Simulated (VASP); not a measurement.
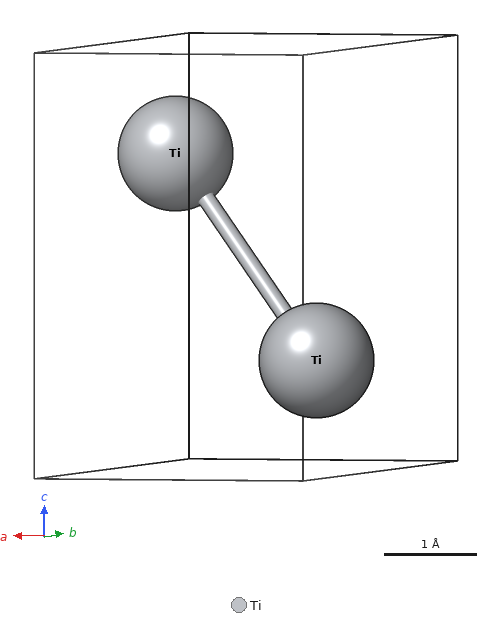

The structure (ball-and-stick view of the cell of the calculation, seen at an oblique angle). Near neighbours in the crystal (not all of them lie inside the picture): Ti has 12 Ti at 2.89 to 2.95 Å.

# Core levels calculation, with input and output: Ti

Ti (2 atoms in the cell), computed with Kohn-Sham DFT of a periodic cell, PBEsol, VASP PAW PBE potentials, recommended, no spin polarisation (VASP 6.6.1).

The structure derives from an entry of the Crystallography Open Database.

### INCAR
```
  PREC = Accurate
  ENCUT = 520
  EDIFF = 1E-6
  ISMEAR = 1
  SIGMA = 0.1
  LREAL = False
  LASPH = True
  NELM = 60
  ALGO = Normal
  ISIF = 2
  LWAVE = False
  LCHARG = False
  GGA = PS
  ICORELEVEL = 1
```

### KPOINTS
```
Automatic mesh
0
Gamma
  12 12 7
```

### POSCAR
```
Ti
1.0
    2.9500000000      0.0000000000      0.0000000000
   -1.4750000000      2.5547749410      0.0000000000
    0.0000000000      0.0000000000      4.6800000000
Ti
2
Direct
    0.3333333333      0.6666666667      0.2500000000
    0.6666666667      0.3333333333      0.7500000000
```

Launched with:
```bash
cat potpaw_PBE.64/Ti_sv/POTCAR > POTCAR
mpirun -np 1 vasp_std > vasp.out
```

### OSZICAR
```
N       E                     dE             d eps       ncg     rms          rms(c)
DAV:   1     0.245417997301E+03    0.24542E+03   -0.13606E+04  2432   0.186E+03
DAV:   2     0.896102339183E+01   -0.23646E+03   -0.23507E+03  2504   0.491E+02
DAV:   3    -0.178591959123E+02   -0.26820E+02   -0.26581E+02  4768   0.135E+02
DAV:   4    -0.190025670589E+02   -0.11434E+01   -0.11431E+01  2560   0.292E+01
DAV:   5    -0.190636326302E+02   -0.61066E-01   -0.61065E-01  4032   0.463E+00    0.122E+01
DAV:   6    -0.166523801730E+02    0.24113E+01   -0.90676E+00  2888   0.347E+01    0.291E+00
DAV:   7    -0.166271703477E+02    0.25210E-01   -0.90176E-01  3624   0.786E+00    0.205E+00
DAV:   8    -0.166511107624E+02   -0.23940E-01   -0.23340E-01  2888   0.653E+00    0.714E-01
DAV:   9    -0.166412507853E+02    0.98600E-02   -0.60595E-02  2968   0.275E+00    0.641E-02
DAV:  10    -0.166414991064E+02   -0.24832E-03   -0.24340E-03  3888   0.396E-01    0.928E-02
DAV:  11    -0.166415912424E+02   -0.92136E-04   -0.24879E-04  2752   0.136E-01    0.240E-02
DAV:  12    -0.166415846386E+02    0.66038E-05   -0.45141E-05  3728   0.509E-02    0.112E-02
DAV:  13    -0.166415845655E+02    0.73129E-07   -0.12080E-06  1944   0.119E-02
   1 F= -.16641585E+02 E0= -.16641855E+02  d E =0.810917E-03
```

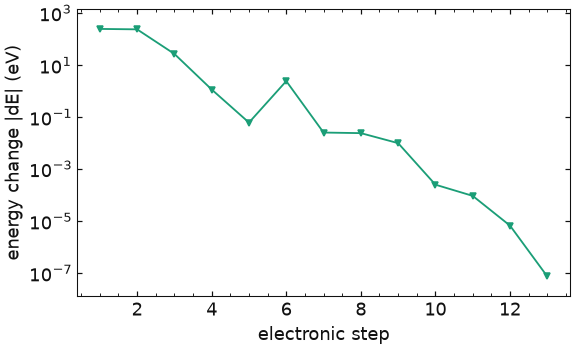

Convergence of the self-consistent field: energy change |dE| against the electronic step. It takes 13 electronic steps. The density is held fixed in the first few steps, and dE rises again when its update begins.

### Parts of OUTCAR
```
PREC = Accurate
   ENCUT = 520
   EDIFF = 1E-6
   ISMEAR = 1
   LREAL = False
   LASPH = True
   NELM = 60
   ISIF = 2
   GGA = PS

 ion  position               nearest neighbor table
   1  0.333  0.667  0.250-   2 2.89   2 2.89   2 2.89   2 2.89   2 2.89   2 2.89
   2  0.667  0.333  0.750-   1 2.89   1 2.89   1 2.89   1 2.89   1 2.89   1 2.89

  LATTYP: Found a hexagonal cell.
 ALAT       =     2.9500000000
 C/A-ratio  =     1.5864406780

  Lattice vectors:

 A1 = (   2.9500000000,   0.0000000000,   0.0000000000)
 A2 = (  -1.4750000000,   2.5547749410,   0.0000000000)
 A3 = (   0.0000000000,   0.0000000000,   4.6800000000)

Analysis of symmetry for initial positions (statically):
=====================================================================
 Subroutine PRICEL returns:
 Original cell was already a primitive cell.

 Routine SETGRP: Setting up the symmetry group for a
 hexagonal supercell.

 Subroutine GETGRP returns: Found 24 space group operations
 (whereof 12 operations were pure point group operations)
 out of a pool of 24 trial point group operations.

The static configuration has the point symmetry D_3d.
 The point group associated with its full space group is D_6h.

Analysis of symmetry for dynamics (positions and initial velocities):
=====================================================================
 Subroutine PRICEL returns:
 Original cell was already a primitive cell.

 Routine SETGRP: Setting up the symmetry group for a
 hexagonal supercell.

 Subroutine GETGRP returns: Found 24 space group operations
 (whereof 12 operations were pure point group operations)
 out of a pool of 24 trial point group operations.

The dynamic configuration has the point symmetry D_3d.
 The point group associated with its full space group is D_6h.

 Subroutine INISYM returns: Found 24 space group operations
 (whereof 12 operations are pure point group operations),
 and found     1 'primitive' translations

----------------------------------------------------------------------------------------

                                     Primitive cell

  volume of cell :      35.2712

  direct lattice vectors                    reciprocal lattice vectors
     2.950000000  0.000000000  0.000000000     0.338983051  0.195711956  0.000000000
    -1.475000000  2.554774941  0.000000000     0.000000000  0.391423911  0.000000000
     0.000000000  0.000000000  4.680000000     0.000000000  0.000000000  0.213675214

  length of vectors
     2.950000000  2.950000000  4.680000000     0.391423911  0.391423911  0.213675214

  position of ions in fractional coordinates (direct lattice)
     0.333333333  0.666666667  0.250000000
     0.666666667  0.333333333  0.750000000

  ion indices of the primitive-cell ions
   primitive index   ion index
                 1           1
                 2           2

----------------------------------------------------------------------------------------

 KPOINTS: Automatic mesh

Automatic generation of k-mesh.
 Grid dimensions read from file:
 generate k-points for:   12   12    7

 Generating k-lattice:

  Cartesian coordinates                     Fractional coordinates (reciprocal lattice)
     0.028248588  0.016309330  0.000000000     0.083333333 -0.000000000  0.000000000
     0.000000000  0.032618659  0.000000000     0.000000000  0.083333333  0.000000000
     0.000000000  0.000000000  0.030525031     0.000000000  0.000000000  0.142857143

  Length of vectors
     0.032618659  0.032618659  0.030525031

  Shift w.r.t. Gamma in fractional coordinates (k-lattice)
     0.000000000  0.000000000  0.000000000

 Subroutine IBZKPT returns following result:
 ===========================================

 Found     76 irreducible k-points:

 Following reciprocal coordinates:
            Coordinates               Weight
  0.000000  0.000000  0.000000      1.000000
  0.083333  0.000000  0.000000      6.000000
  0.166667  0.000000  0.000000      6.000000
  0.250000  0.000000  0.000000      6.000000
  0.333333 -0.000000  0.000000      6.000000
  0.416667 -0.000000  0.000000      6.000000
  0.500000  0.000000  0.000000      3.000000
  0.083333  0.083333  0.000000      6.000000
  0.166667  0.083333  0.000000     12.000000
  0.250000  0.083333  0.000000     12.000000
  0.333333  0.083333  0.000000     12.000000
  0.416667  0.083333  0.000000     12.000000
  0.166667  0.166667  0.000000      6.000000
  0.250000  0.166667  0.000000     12.000000
  0.333333  0.166667  0.000000     12.000000
  0.416667  0.166667  0.000000      6.000000
  0.250000  0.250000  0.000000      6.000000
  0.333333  0.250000  0.000000     12.000000
  0.333333  0.333333  0.000000      2.000000
  0.000000  0.000000  0.142857      2.000000
  0.083333  0.000000  0.142857     12.000000
  0.166667  0.000000  0.142857     12.000000
  0.250000  0.000000  0.142857     12.000000
  0.333333 -0.000000  0.142857     12.000000
 [... further k-points ...]
   k-points           NKPTS =     76   k-points in BZ     NKDIM =     76   number of bands    NBANDS=     16
   number of dos      NEDOS =    301   number of ions     NIONS =      2
   total plane-waves  NPLWV =  20736
   dimension x,y,z NGX =    24 NGY =   24 NGZ =   36
   dimension x,y,z NGXF=    48 NGYF=   48 NGZF=   72
   ions per type =               2
   NGX,Y,Z   is equivalent  to a cutoff of  13.53, 13.53, 12.79 a.u.
   NGXF,Y,Z  is equivalent  to a cutoff of  27.05, 27.05, 25.58 a.u.
 SYSTEM =  unknown system
   PREC   = accura    normal or accurate (medium, high low for compatibility)
   ISTART =      0    job   : 0-new  1-cont  2-samecut
   ICHARG =      2    charge: 1-file 2-atom 10-const
   ISPIN  =      1    spin polarized calculation?
   LNONCOLLINEAR =      F non collinear calculations
   LSORBIT =      F    spin-orbit coupling
   LASPH  =      T    aspherical Exc in radial PAW
   ENCUT  =  520.0 eV  38.22 Ry    6.18 a.u.   5.49  5.49  8.70*2*pi/ulx,y,z
   NELM   =     60;   NELMIN=  2; NELMDL= -5     # of ELM steps
   EDIFF  = 0.1E-05   stopping-criterion for ELM
   LREAL  =      F    real-space projection
   EDIFFG = 0.1E-04   stopping-criterion for IOM
   NSW    =      0    number of steps for IOM
   IBRION =     -1    ionic relax: 0-MD 1-quasi-New 2-CG
   NFREE  =      0    steps in history (QN), initial steepest desc. (CG)
   ISIF   =      2    stress and relaxation
   ISYM   =      2    0-nonsym 1-usesym 2-fastsym
   POTIM  = 0.5000    time-step for ionic-motion
   TEBEG  =    0.0;   TEEND  =   0.0 temperature during run
   PSTRESS=    0.0 pullay stress
   NELECT =      24.0000    total number of electrons
   NUPDOWN=      -1.0000    fix difference up-down
   EMIN   =  10.00;   EMAX   =-10.00  energy-range for DOS
   EFERMI =   0.00;   METHOD = LEGACY
   ISMEAR =     1;   SIGMA  =   0.10  broadening in eV -4-tet -1-fermi 0-gaus
   EFERMI_NEDOS =   21; number of points for ismear=-14 and -15
   IALGO  =     38    algorithm
   IMIX   =      4    mixing-type and parameters
     AMIX     =   0.40;   BMIX     =  1.00
     AMIX_MAG =   1.60;   BMIX_MAG =  1.00
  volume/ion in A,a.u.               =      17.64       119.01
  Fermi-wavevector in a.u.,A,eV,Ry     =   1.439920  2.721055 28.209912  2.073370
  Thomas-Fermi vector in A             =   2.558722
   LORBIT       =      0    0 simple, 1 ext, 2 COOP (PROOUT), +10 PAW based schemes
   GGA     = PS    functional components
   LHFCALC =     F    Hartree Fock is set to
   AEXX    =    0.0000 exact exchange contribution
   IVDW    =     0    specifies the selected vdW correction
   LEPSILON=     F    determine dielectric tensor
   LRPA    =     F    only Hartree local field effects (RPA)
 non-spin polarized calculation
 Methfessel and Paxton  Order N= 1 SIGMA  =   0.10
  energy-cutoff  :      520.00
  volume of cell :       35.27
 maximum number of plane-waves:       973
 NGX is ok and might be reduce to    24
   NGX = 11   NGY = 11   NGZ = 17

 number of electron      24.0000002 magnetization

 Free energy of the ion-electron system (eV)
  ---------------------------------------------------
  ext. energy  EPLUGINS =         0.00000000
  ---------------------------------------------------
  free energy    TOTEN  =       -16.64158457 eV

  energy without entropy =      -16.64239548  energy(sigma->0) =      -16.64185487

 the core state eigenenergies are
   1-  1s  -4854.9165  2s   -523.3940  2p   -430.6981
   2-  1s  -4854.9165  2s   -523.3940  2p   -430.6981

 E-fermi :   8.0622     XC(G=0): -11.5627     alpha+bet :-15.9287

 val. band max:        8.0571683343   @ k =   0.3333   0.1667   0.4286
 cond. band min:       8.0684445423   @ k =   0.1667   0.0000   0.1429
 fundamental gap:      0.0112762080
 Fermi energy:         8.0621549879

 k-point     1 :       0.0000    0.0000    0.0000
  band No.  band energies     occupation
      1     -48.6099      2.00000
      2     -48.4795      2.00000
      3     -25.2840      2.00000
      4     -24.6616      2.00000
      5     -24.6616      2.00000
      6     -24.6024      2.00000
      7     -24.5648      2.00000
      8     -24.5648      2.00000
      9       1.8735      2.00000
     10       5.3898      2.00000
     11       8.7749     -0.00000
     12       8.8120     -0.00000
     13       8.8120     -0.00000
     14       8.9137     -0.00000
     15       9.2978     -0.00000
     16       9.2978     -0.00000

 k-point     2 :       0.0833    0.0000    0.0000
  band No.  band energies     occupation
      1     -48.6034      2.00000
      2     -48.4769      2.00000
      3     -25.2693      2.00000
      4     -24.6917      2.00000
      5     -24.6716      2.00000
      6     -24.6086      2.00000
      7     -24.5961      2.00000
      8     -24.5688      2.00000
      9       2.0661      2.00000
     10       5.5422      2.00000
     11       8.4256     -0.00000
     12       8.4917     -0.00000
     13       8.9472     -0.00000
     14       9.1416     -0.00000
     15       9.2196     -0.00000
     16       9.4181     -0.00000

 k-point     3 :       0.1667    0.0000    0.0000
  band No.  band energies     occupation
      1     -48.5851      2.00000
      2     -48.4701      2.00000
      3     -25.2275      2.00000
      4     -24.7744      2.00000
      5     -24.6982      2.00000
      6     -24.6801      2.00000
      7     -24.6274      2.00000
      8     -24.5805      2.00000
      9       2.6198      2.00000
     10       5.9361      2.00000
     11       7.7593      2.00016
     12       8.0374      1.40496
     13       8.9394     -0.00000
     14       9.2877     -0.00000
     15       9.3170     -0.00000
     16       9.3363     -0.00000

 k-point     4 :       0.2500    0.0000    0.0000
  band No.  band energies     occupation
      1     -48.5590      2.00000
      2     -48.4620      2.00000
      3     -25.1645      2.00000
      4     -24.8887      2.00000
      5     -24.7909      2.00000
      6     -24.7330      2.00000
      7     -24.6587      2.00000
      8     -24.5977      2.00000
      9       3.4577      2.00000
     10       6.3284      2.00000
     11       7.1285      2.00000
     12       7.6363      2.00000
     13       8.7425     -0.00000
     14       8.9988     -0.00000
     15       9.0770     -0.00000
     16       9.9247     -0.00000

 k-point     5 :       0.3333   -0.0000    0.0000
  band No.  band energies     occupation
      1     -48.5308      2.00000
      2     -48.4558      2.00000
      3     -25.0904      2.00000
      4     -25.0038      2.00000
      5     -24.8977      2.00000
      6     -24.7667      2.00000
      7     -24.7009      2.00000
      8     -24.6159      2.00000
      9       4.4300      2.00000
     10       6.3527      2.00000
     11       6.6410      2.00000
     12       7.4572      2.00000
     13       8.7471     -0.00000
     14       8.8306     -0.00000
     15       8.8564     -0.00000
     16      10.5992      0.00000

 [... the levels of 18 k-points are left out ...]

 k-point    24 :       0.3333   -0.0000    0.1429
  band No.  band energies     occupation
      1     -48.5271      2.00000
      2     -48.4595      2.00000
      3     -25.1146      2.00000
      4     -24.9675      2.00000
      5     -24.9159      2.00000
      6     -24.7593      2.00000
      7     -24.6945      2.00000
      8     -24.6234      2.00000
      9       4.5101      2.00000
     10       6.3115      2.00000
     11       6.6606      2.00000
     12       7.4903      2.00000
     13       8.6199     -0.00000
     14       8.8303     -0.00000
     15       9.0075     -0.00000
     16      10.6118      0.00000

 [... further k-points ...]

------------------------ aborting loop because EDIFF is reached ----------------------------------------

  FORCE on cell =-STRESS in cart. coord.  units (eV):
  Direction    XX          YY          ZZ          XY          YZ          ZX
  --------------------------------------------------------------------------------------
  -------------------------------------------------------------------------------------
  Total       -1.2651669     -1.2651669     -1.3888912      0.0000000      0.0000000      0.0000000
  in kB      -57.4695610    -57.4695610    -63.0896770      0.0000000      0.0000000      0.0000000
  external PRESSURE =     -59.3429330 kB  Pullay stress =       0.0000000 kB

 VOLUME and BASIS-vectors are now :
 -----------------------------------------------------------------------------
  energy-cutoff  :      520.00
  volume of cell :       35.27
      direct lattice vectors                 reciprocal lattice vectors
     2.950000000  0.000000000  0.000000000     0.338983051  0.195711956  0.000000000
    -1.475000000  2.554774941  0.000000000     0.000000000  0.391423911  0.000000000
     0.000000000  0.000000000  4.680000000     0.000000000  0.000000000  0.213675214

 POSITION                                       TOTAL-FORCE (eV/Angst)
 -----------------------------------------------------------------------------------
     -0.00000      1.70318      1.17000        -0.000000      0.000000      0.000000
      1.47500      0.85159      3.51000         0.000000     -0.000000      0.000000
 -----------------------------------------------------------------------------------
    total drift:                               -0.000000      0.000000     -0.000000

  FREE ENERGIE OF THE ION-ELECTRON SYSTEM (eV)
  ---------------------------------------------------
  free  energy   TOTEN  =       -16.6415845655 eV

  energy  without entropy=      -16.6423954827  energy(sigma->0) =      -16.64185487
```

### CONTCAR
```
Ti
   1.00000000000000
     2.9500000000000002    0.0000000000000000    0.0000000000000000
    -1.4750000000000001    2.5547749409999998    0.0000000000000000
     0.0000000000000000    0.0000000000000000    4.6799999999999997
  Ti
     2
Direct
     0.3333333332999970    0.6666666667000030    0.2500000000000000
     0.6666666667000030    0.3333333332999970    0.7500000000000000

  0.00000000E+00  0.00000000E+00  0.00000000E+00
  0.00000000E+00  0.00000000E+00  0.00000000E+00
```

### Results in brief

```json
{"quantity": "outcome", "value": "converged"}
{"quantity": "space group (tolerance 0.01 Å)", "value": "P6₃/mmc (194)"}
{"quantity": "electrons treated", "value": "24"}
{"quantity": "free energy", "value": "−16.6416 eV"}
{"quantity": "Fermi energy of the self-consistent step", "value": "8.062 eV"}
{"quantity": "gap on the k-point mesh", "value": "none (metallic)"}
{"quantity": "pressure", "value": "−5.93 GPa"}
{"quantity": "largest force (length of the vector)", "value": "under 0.001 eV/Å"}
{"quantity": "hardware", "value": "1 thread of Intel Xeon (Sapphire Rapids), 256 GiB of memory available, shared host"}
{"quantity": "wall time", "value": "27 s"}
{"quantity": "peak memory", "value": "0.17 GiB"}
```

The cell is under a tension of 5.9 GPa at this level, so it is not at its equilibrium volume.
